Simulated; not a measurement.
# MgH₃− (singlet): one geometry, many settings at scale of all distances = 1.000

Aim: run MgH₃− (singlet) at one geometry under a spread of methods and options, and see what each costs and gives.

Method: the settings change from run to run; program: unnamed code, Gaussian basis.

18 further runs of the same task are left out: 8 for a known fault of the program, 9 that didn't finish, 1 set aside as unsound or not needed. Runs told in other sessions of the task aren't counted.

### Step 1. What is computed

The geometry derives from a PBE0/def2-TZVPD stationary point (not a proven minimum). All distances are scaled together.

4 atoms, charge -1, spin multiplicity 1.

Atoms are counted from 1 here; the program's logs count them from 0.

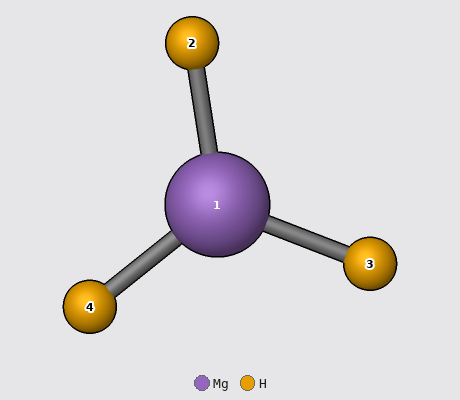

The structure; magnesium purple, hydrogen amber; atoms are numbered from 1 in the order of the file.

As a file:

```xyz
4
charge -1, multiplicity 1
Mg    0.0000    0.0000    0.0000
H     1.8093    0.0143    0.0063
H    -0.9170    1.5598   -0.0048
H    -0.8923   -1.5740   -0.0015
```

### Step 2. CCSD(T) on RHF/def2-mTZVP

Contents of in.yaml:

```yaml
crystal:
  periodic: [false, false, false]
  atoms:
    - {symbol: Mg, position_ang: [0.000000, 0.000000, 0.000000]}
    - {symbol: H, position_ang: [1.809295, 0.014271, 0.006300]}
    - {symbol: H, position_ang: [-0.917001, 1.559769, -0.004800]}
    - {symbol: H, position_ang: [-0.892294, -1.574040, -0.001500]}
basis:
  gaussian: {orbitals: def2-mTZVP}
total_charge: -1
magnetization: {spin_polarized: false}
correlation: {method: ccsd_t, electrons: outside_noble_gas, diis_vectors: 12}
scf: {lower_state_search: off}
```

Run with:

```console
dft run in.yaml --threads 1 --pin off --events-out ev --progress --plain --max-ram 2393MiB
```

What it wrote:

```text
Functional definition: HF
  name "HF"
  cite "Fock, Z. Phys. 61, 126 (1930) doi:10.1007/BF01340294"
  parent pbe
  exchange = exact_x
  correlation = 0
these checks for a lower state are left out or cut short: stability, starts, cluster_reference, orbital_swaps, neighbouring_geometries, increment
257 factors; integrals over basis functions are off by at most 1.7e-4 eV
mean field evaluation 1: about -5477.0884 eV, gradient 7.6e0 eV
mean field evaluation 2: about -5477.0925 eV, gradient 7.7e0 eV
mean field evaluation 4: about -5477.5013 eV, gradient 5.1e-1 eV
mean field evaluation 8: about -5477.5024 eV, gradient 1.2e-4 eV
mean field -5477.50235548 eV, -201.2944987795 hartree, gradient 1.3e-6 eV, S^2 0.000000; 0 other end points of the search recorded, 0 dependent functions left out
5 core orbitals not correlated: weight in the atoms' cores, before any rotation towards them, 1.000 or more for the frozen orbitals, at most 0.000 for the correlated occupied ones
reference -5477.50235548 eV, -201.2944987795 hartree; 3, 3 occupied and 15, 15 virtual orbitals, 257 factors
second order -1.02270841 eV of doubles, -0.00000000 eV of singles
cycle   1  -1.30880528 eV  change   -2.9e-1 eV  update   5.0e-2
cycle   2  -1.47615548 eV  change   -1.7e-1 eV  update   2.1e-2
cycle   3  -1.47825649 eV  change   -2.1e-3 eV  update   3.5e-3
cycle   4  -1.47848314 eV  change   -2.3e-4 eV  update   8.3e-4
cycle   5  -1.47837865 eV  change    1.0e-4 eV  update   2.8e-4
cycle   6  -1.47832830 eV  change    5.0e-5 eV  update   5.8e-5
cycle   7  -1.47834053 eV  change   -1.2e-5 eV  update   1.8e-5
cycle   8  -1.47834248 eV  change   -1.9e-6 eV  update   4.0e-6
perturbative correction -0.00994773 eV, -0.0003655723 hartree
Total energy: -5478.99064569 eV, -201.3491924358 hartree
Checks for a lower state left out: stability, starts, cluster_reference, orbital_swaps, neighbouring_geometries, increment
```

Run time: 0.18 s. Hardware: 1 thread of Arm Neoverse V1, shared host.

From the report: correlation -1.4883 eV; T1 0.010; largest double amplitude 0.05.

### Step 3. BCCD(T) on RHF/6-31++G**

in.yaml, as its differences from that of step 2:

```diff
@@ -8,6 +8,5 @@
 basis:
-  gaussian: {orbitals: def2-mTZVP}
+  gaussian: {orbitals: "6-31++G**", point_charges: [{charge: 0.50, position_ang: [4.993, 0.257, -0.071]}]}
 total_charge: -1
 magnetization: {spin_polarized: false}
-correlation: {method: ccsd_t, electrons: outside_noble_gas, diis_vectors: 12}
-scf: {lower_state_search: off}
+correlation: {method: bccd_t, electrons: valence}
```

The command is unchanged.

What it wrote, cut to the lines that bear on the results:

```text
Functional definition: HF
  name "HF"
  cite "Fock, Z. Phys. 61, 126 (1930) doi:10.1007/BF01340294"
  parent pbe
[...]
341 factors; integrals over basis functions are off by at most 8.3e-4 eV
[...]
mean field -5479.26689826 eV, -201.3593445307 hartree, gradient 7.1e-7 eV, S^2 0.000000; 0 other end points of the search recorded, 0 dependent functions left out
1 core orbitals not correlated: weight in the atoms' cores, before any rotation towards them, 1.000 or more for the frozen orbitals, at most 0.000 for the correlated occupied ones
reference -5479.26689826 eV, -201.3593445307 hartree; 7, 7 occupied and 33, 33 virtual orbitals, 341 factors
second order -1.93964075 eV of doubles, -0.00000000 eV of singles
cycle   1  -2.30631039 eV  change   -3.7e-1 eV  update   5.1e-2
[...]
cycle   9  -2.47272071 eV  change    1.5e-6 eV  update   1.3e-5
perturbative correction -0.02908699 eV, -0.0010689273 hartree
Total energy: -5481.76870596 eV, -201.4512842678 hartree
```

It took 0.45 s on 1 thread of Arm Neoverse V1, shared host.

From the report: correlation -2.5018 eV; largest double amplitude 0.04.

### Step 4. CCSD(T) on UHF/6-31++G**

Contents of in.yaml:

```yaml
crystal:
  periodic: [false, false, false]
  atoms:
    - {symbol: Mg, position_ang: [0.000000, 0.000000, 0.000000]}
    - {symbol: H, position_ang: [1.809295, 0.014271, 0.006300]}
    - {symbol: H, position_ang: [-0.917001, 1.559769, -0.004800]}
    - {symbol: H, position_ang: [-0.892294, -1.574040, -0.001500]}
basis:
  gaussian: {orbitals: "6-31++G**"}
total_charge: -1
magnetization: {spin_polarized: true, initial_magnetization: 0}
correlation: {method: ccsd_t, electrons: valence}
```

Same command.

What it wrote, cut to the lines that bear on the results:

```text
Functional definition: HF
  name "HF"
  cite "Fock, Z. Phys. 61, 126 (1930) doi:10.1007/BF01340294"
  parent pbe
[...]
341 factors; integrals over basis functions are off by at most 8.3e-4 eV
[...]
mean field -5477.58159287 eV, -201.2974106999 hartree, gradient 1.6e-6 eV, S^2 0.000000; 0 other end points of the search recorded, 0 dependent functions left out
1 core orbitals not correlated: weight in the atoms' cores, before any rotation towards them, 1.000 or more for the frozen orbitals, at most 0.000 for the correlated occupied ones
reference -5477.58159287 eV, -201.2974106999 hartree; 7, 7 occupied and 33, 33 virtual orbitals, 341 factors
second order -1.93951867 eV of doubles, -0.00000000 eV of singles
cycle   1  -2.29978594 eV  change   -3.6e-1 eV  update   5.1e-2
[...]
cycle   9  -2.47086594 eV  change   -1.7e-6 eV  update   5.1e-6
perturbative correction -0.02810653 eV, -0.0010328957 hartree
Total energy: -5480.08056534 eV, -201.3892462441 hartree
```

Run time: 0.96 s. Hardware: 1 thread of Arm Neoverse V1, shared host.

From the report: ⟨S²⟩ of the determinant 0.000 (pure singlet: 0.00); correlation -2.4990 eV; T1 0.008; largest double amplitude 0.03.

### Step 5. MRCISD+Q(2,5)/6-31G*

in.yaml, as its differences from that of step 4:

```diff
@@ -8,5 +8,4 @@
 basis:
-  gaussian: {orbitals: "6-31++G**"}
+  gaussian: {orbitals: "6-31G*"}
 total_charge: -1
-magnetization: {spin_polarized: true, initial_magnetization: 0}
-correlation: {method: ccsd_t, electrons: valence}
+correlation: {method: fic_mrcisd_q, electrons: valence, active_space: {window: {electrons: 2, orbitals: 5}, states: [{multiplicity: 1, weights: [1, 1]}], root: 1}}
```

Same command.

What it wrote, cut to the lines that bear on the results:

```text
Functional definition: HF
  name "HF"
  cite "Fock, Z. Phys. 61, 126 (1930) doi:10.1007/BF01340294"
  parent pbe
[...]
432 factors; integrals over basis functions are off by at most 2.6e-7 eV
[...]
mean field -5477.37233192 eV, -201.2897205018 hartree, gradient 9.6e-7 eV, S^2 0.000000; 0 other end points of the search recorded, 0 dependent functions left out
reference -5477.37233192 eV, -201.2897205018 hartree; 8, 8 occupied and 17, 17 virtual orbitals, 432 factors
state -5477.79253786 eV, -201.3051627853 hartree
state -5473.01229186 eV, -201.1294919848 hartree
contracted CI cycle   1: correlation 0.00000000 eV, 0.0000000000 hartree, residual 8.83e0 eV
contracted CI cycle   2: correlation -1.42486018 eV, -0.0523626457 hartree, residual 1.84e0 eV
contracted CI cycle   3: correlation -1.49349061 eV, -0.0548847678 hartree, residual 5.56e-1 eV
[...]
contracted CI cycle   1: correlation 0.00000000 eV, 0.0000000000 hartree, residual 8.98e0 eV
contracted CI cycle   2: correlation -1.80069464 eV, -0.0661743075 hartree, residual 2.35e0 eV
contracted CI cycle   3: correlation -1.96158635 eV, -0.0720869687 hartree, residual 1.01e0 eV
contracted CI cycle   4: correlation -1.99101147 eV, -0.0731683220 hartree, residual 3.45e-1 eV
contracted CI cycle   5: correlation -1.99542849 eV, -0.0733306445 hartree, residual 1.65e-1 eV
contracted CI cycle   6: correlation -1.99605360 eV, -0.0733536169 hartree, residual 4.61e-2 eV
contracted CI cycle   7: correlation -1.99609791 eV, -0.0733552453 hartree, residual 1.23e-2 eV
contracted CI cycle   8: correlation -1.99610092 eV, -0.0733553560 hartree, residual 3.74e-3 eV
contracted CI cycle   9: correlation -1.99610118 eV, -0.0733553653 hartree, residual 1.04e-3 eV
state -5473.01229186 eV, -201.1294919848 hartree; corrected -5475.29151513 eV, -201.2132518950 hartree
Total energy: -5475.29151513 eV, -201.2132518950 hartree
```

It took 1.5 s on 1 thread of Arm Neoverse V1, shared host.

From the report: 17 determinants; active occupations (of the averaged states) 1.46, 0.50, 0.04, 0.00, 0.00.

### Step 6. CCSDT(Q)/B on RHF/def2-SVP

Contents of in.yaml:

```yaml
crystal:
  periodic: [false, false, false]
  atoms:
    - {symbol: Mg, position_ang: [0.000000, 0.000000, 0.000000]}
    - {symbol: H, position_ang: [1.809295, 0.014271, 0.006300]}
    - {symbol: H, position_ang: [-0.917001, 1.559769, -0.004800]}
    - {symbol: H, position_ang: [-0.892294, -1.574040, -0.001500]}
basis:
  gaussian: {orbitals: def2-SVP}
total_charge: -1
magnetization: {spin_polarized: false}
correlation: {method: ccsdt_q_b, electrons: outside_noble_gas}
accuracy: high
output: {forces: true}
```

Same command.

What it wrote, cut to the lines that bear on the results:

```text
Functional definition: HF
  name "HF"
  cite "Fock, Z. Phys. 61, 126 (1930) doi:10.1007/BF01340294"
  parent pbe
[...]
636 factors; integrals over basis functions are off by at most 3.5e-9 eV
[...]
mean field -5475.87147591 eV, -201.2345650607 hartree, gradient 8.1e-8 eV, S^2 0.000000; 0 other end points of the search recorded, 0 dependent functions left out
5 core orbitals not correlated: weight in the atoms' cores, before any rotation towards them, 1.000 or more for the frozen orbitals, at most 0.000 for the correlated occupied ones
reference -5475.87147591 eV, -201.2345650607 hartree; 3, 3 occupied and 25, 25 virtual orbitals, 636 factors
second order -1.83542126 eV of doubles, -0.00000000 eV of singles
cycle   1  -2.25887434 eV  change   -4.2e-1 eV  update   5.4e-2
[...]
cycle  20  -2.47028550 eV  change  -3.8e-10 eV  update  1.9e-10
perturbative correction -0.00054007 eV, -0.0000198471 hartree
[...]
Total energy: -5478.34230147 eV, -201.3253662254 hartree
Atom 0 at     0.000000     0.000000     0.000000 Å, force    -0.000002    -0.000000    -0.000000 eV/Å
Atom 1 at     1.809295     0.014271     0.006300 Å, force    -0.022261    -0.000176    -0.000078 eV/Å
Atom 2 at    -0.917001     1.559769    -0.004800 Å, force     0.011284    -0.019193     0.000059 eV/Å
Atom 3 at    -0.892294    -1.574040    -0.001500 Å, force     0.010979     0.019369     0.000018 eV/Å
Dipole moment:     0.000000     0.000000     0.000000 e Å
```

Run time: 8 s. Hardware: 1 thread of Arm Neoverse V1, shared host; peak memory 0.28 GiB.

From the report: correlation -2.4708 eV; T1 0.012; largest double amplitude 0.03.

### Step 7. CCSDT(Q) on RHF/def2-TZVP

in.yaml, as its differences from that of step 6:

```diff
@@ -8,7 +8,5 @@
 basis:
-  gaussian: {orbitals: def2-SVP}
+  gaussian: {orbitals: def2-TZVP, point_charges: [{charge: 0.50, position_ang: [5.336, 0.536, -0.148]}]}
 total_charge: -1
 magnetization: {spin_polarized: false}
-correlation: {method: ccsdt_q_b, electrons: outside_noble_gas}
-accuracy: high
-output: {forces: true}
+correlation: {method: ccsdt_q, electrons: outside_noble_gas}
```

Launched as before.

What it wrote, cut to the lines that bear on the results:

```text
Functional definition: HF
  name "HF"
  cite "Fock, Z. Phys. 61, 126 (1930) doi:10.1007/BF01340294"
  parent pbe
[...]
768 factors; integrals over basis functions are off by at most 2.2e-7 eV
[...]
mean field -5479.44283020 eV, -201.3658099100 hartree, gradient 7.1e-7 eV, S^2 0.000000; 0 other end points of the search recorded, 0 dependent functions left out
5 core orbitals not correlated: weight in the atoms' cores, before any rotation towards them, 1.000 or more for the frozen orbitals, at most 0.000 for the correlated occupied ones
reference -5479.44283020 eV, -201.3658099100 hartree; 3, 3 occupied and 42, 42 virtual orbitals, 768 factors
second order -1.91944908 eV of doubles, -0.00000000 eV of singles
cycle   1  -2.33153068 eV  change   -4.1e-1 eV  update   5.5e-2
[...]
cycle  12  -2.54668091 eV  change   -5.2e-7 eV  update   3.7e-7
perturbative correction -0.00057478 eV, -0.0000211229 hartree
Total energy: -5481.99008589 eV, -201.4594198302 hartree
```

It took 4.8 s on 1 thread of Arm Neoverse V1, shared host.

From the report: correlation -2.5473 eV; T1 0.011; largest double amplitude 0.03.

### Step 8. NEVPT2(4,5)/def2-mTZVP

Contents of in.yaml:

```yaml
crystal:
  periodic: [false, false, false]
  atoms:
    - {symbol: Mg, position_ang: [0.000000, 0.000000, 0.000000]}
    - {symbol: H, position_ang: [1.809295, 0.014271, 0.006300]}
    - {symbol: H, position_ang: [-0.917001, 1.559769, -0.004800]}
    - {symbol: H, position_ang: [-0.892294, -1.574040, -0.001500]}
basis:
  gaussian: {orbitals: def2-mTZVP}
total_charge: -1
correlation: {method: sc_nevpt2, electrons: all, active_space: {window: {electrons: 4, orbitals: 5}}}
accuracy: high
```

The command is unchanged.

What it wrote, cut to the lines that bear on the results:

```text
Functional definition: HF
  name "HF"
  cite "Fock, Z. Phys. 61, 126 (1930) doi:10.1007/BF01340294"
  parent pbe
[...]
483 factors; integrals over basis functions are off by at most 4.0e-9 eV
[...]
mean field -5477.50239676 eV, -201.2945002963 hartree, gradient 3.1e-8 eV, S^2 0.000000; 0 other end points of the search recorded, 0 dependent functions left out
reference -5477.50239676 eV, -201.2945002963 hartree; 8, 8 occupied and 15, 15 virtual orbitals, 483 factors
state -5478.33934040 eV, -201.3252574078 hartree
state -5478.33934040 eV, -201.3252574078 hartree; corrected -5480.74922498 eV, -201.4138190329 hartree
state -5478.33934036 eV, -201.3252574065 hartree
state -5478.33934036 eV, -201.3252574065 hartree; corrected -5480.74922496 eV, -201.4138190320 hartree
state -5478.33934040 eV, -201.3252574078 hartree; corrected -5480.74922498 eV, -201.4138190329 hartree
Total energy: -5480.74922498 eV, -201.4138190329 hartree
```

It took 0.84 s on 1 thread of Arm Neoverse V1, shared host.

From the report: 100 determinants; active occupations 1.98, 1.97, 0.03, 0.02, 0.00.

### Step 9. CISD/6-31++G**

in.yaml, as its differences from that of step 8:

```diff
@@ -8,5 +8,6 @@
 basis:
-  gaussian: {orbitals: def2-mTZVP}
+  gaussian: {orbitals: "6-31++G**"}
 total_charge: -1
-correlation: {method: sc_nevpt2, electrons: all, active_space: {window: {electrons: 4, orbitals: 5}}}
-accuracy: high
+correlation: {active_space: {ras: {orbitals: [3, 0, 33], electrons: 6, max_holes: 2, max_particles: 2}, fixed_orbitals: true}}
+scf: {lower_state_search: full}
+output: {forces: true}
```

The command is unchanged.

What it wrote, cut to the lines that bear on the results:

```text
Functional definition: HF
  name "HF"
  cite "Fock, Z. Phys. 61, 126 (1930) doi:10.1007/BF01340294"
  parent pbe
[...]
341 factors; integrals over basis functions are off by at most 8.3e-4 eV
[...]
mean field -5477.58159287 eV, -201.2974106999 hartree, gradient 1.1e-6 eV, S^2 0.000000; 0 other end points of the search recorded, 0 dependent functions left out
reference -5477.58159287 eV, -201.2974106999 hartree; 8, 8 occupied and 33, 33 virtual orbitals, 341 factors
state -5479.78579656 eV, -201.3784136915 hartree
[...]
Total energy: -5479.78579656 eV, -201.3784136915 hartree
Atom 0 at     0.000000     0.000000     0.000000 Å, force    -0.000002    -0.000000    -0.000000 eV/Å
Atom 1 at     1.809295     0.014271     0.006300 Å, force     0.038404     0.000303     0.000134 eV/Å
Atom 2 at    -0.917001     1.559769    -0.004800 Å, force    -0.019463     0.033106    -0.000102 eV/Å
Atom 3 at    -0.892294    -1.574040    -0.001500 Å, force    -0.018939    -0.033408    -0.000032 eV/Å
Dipole moment:     0.000000     0.000000     0.000000 e Å
```

Run time: 1 s. Hardware: 1 thread of Arm Neoverse V1, shared host.

From the report: 4,184 determinants.

### Step 10. MP2 on UHF/6-31++G**

in.yaml, as its differences from that of step 9:

```diff
@@ -10,4 +10,3 @@
 total_charge: -1
-correlation: {active_space: {ras: {orbitals: [3, 0, 33], electrons: 6, max_holes: 2, max_particles: 2}, fixed_orbitals: true}}
-scf: {lower_state_search: full}
-output: {forces: true}
+magnetization: {spin_polarized: true, initial_magnetization: 0}
+correlation: {method: mp2, electrons: outside_noble_gas}
```

Same command.

What it wrote:

```text
Functional definition: HF
  name "HF"
  cite "Fock, Z. Phys. 61, 126 (1930) doi:10.1007/BF01340294"
  parent pbe
  exchange = exact_x
  correlation = 0
341 factors; integrals over basis functions are off by at most 8.3e-4 eV
mean field evaluation 1: about -5477.0046 eV, gradient 5.9e0 eV
mean field evaluation 2: about -5477.0426 eV, gradient 6.0e0 eV
mean field evaluation 4: about -5477.5814 eV, gradient 1.7e-1 eV
mean field evaluation 8: about -5477.5816 eV, gradient 5.2e-4 eV
mean field -5477.58159287 eV, -201.2974106999 hartree, gradient 1.6e-6 eV, S^2 0.000000; 0 other end points of the search recorded, 0 dependent functions left out
5 core orbitals not correlated: weight in the atoms' cores, before any rotation towards them, 1.000 or more for the frozen orbitals, at most 0.000 for the correlated occupied ones
reference -5477.58159287 eV, -201.2974106999 hartree; 3, 3 occupied and 33, 33 virtual orbitals, 341 factors
second order -1.75190458 eV of doubles, -0.00000000 eV of singles
Total energy: -5479.33349745 eV, -201.3617920056 hartree
```

Run time: 0.18 s. Hardware: 1 thread of Arm Neoverse V1, shared host.

From the report: ⟨S²⟩ of the determinant 0.000 (pure singlet: 0.00).

### Step 11. The runs in one table

Where basis and cores are those of an earlier FCI/6-31++G** run (-5479.8951 eV), and the records show the same count of frozen orbitals and kind of state, the miss against it is given; a blank cell means that this couldn't be shown.

| level | correlated | functions | energy (eV) | from FCI (meV) | time |
| --- | --- | --- | --- | --- | --- |
| CCSD(T) on RHF/def2-mTZVP | outside noble gas | 23 | -5478.9906 |  | 0.18 s |
| BCCD(T) on RHF/6-31++G** (beside a point charge) | valence | 41 | -5481.7687 |  | 0.45 s |
| CCSD(T) on UHF/6-31++G** | valence | 41 | -5480.0806 |  | 0.96 s |
| MRCISD+Q(2,5)/6-31G* (excited root 1 of an average) | valence | 25 | -5475.2915 |  | 1.5 s |
| CCSDT(Q)/B on RHF/def2-SVP | outside noble gas | 33 | -5478.3423 |  | 8 s |
| CCSDT(Q) on RHF/def2-TZVP (beside a point charge) | outside noble gas | 50 | -5481.9901 |  | 4.8 s |
| NEVPT2(4,5)/def2-mTZVP | all | 23 | -5480.7492 |  | 0.84 s |
| CISD/6-31++G** | outside noble gas | 41 | -5479.7858 | 109.3 | 1 s |
| MP2 on UHF/6-31++G** | outside noble gas | 41 | -5479.3335 | 561.6 | 0.18 s |

### Step 12. Results

```
quantity                              value
    runs                                  9
quickest  CCSD(T) on RHF/def2-mTZVP, 0.18 s
 slowest    CCSDT(Q)/B on RHF/def2-SVP, 8 s
```

What this shows: Total energies in different bases, with other cores or another treatment of relativity can't be set against each other. CCSDT(Q)/B on RHF/def2-SVP took 45 times as long as CCSD(T) on RHF/def2-mTZVP; the jobs differ in more than the method. Among the correlated runs with a miss given, it spans +109 to +562 meV.
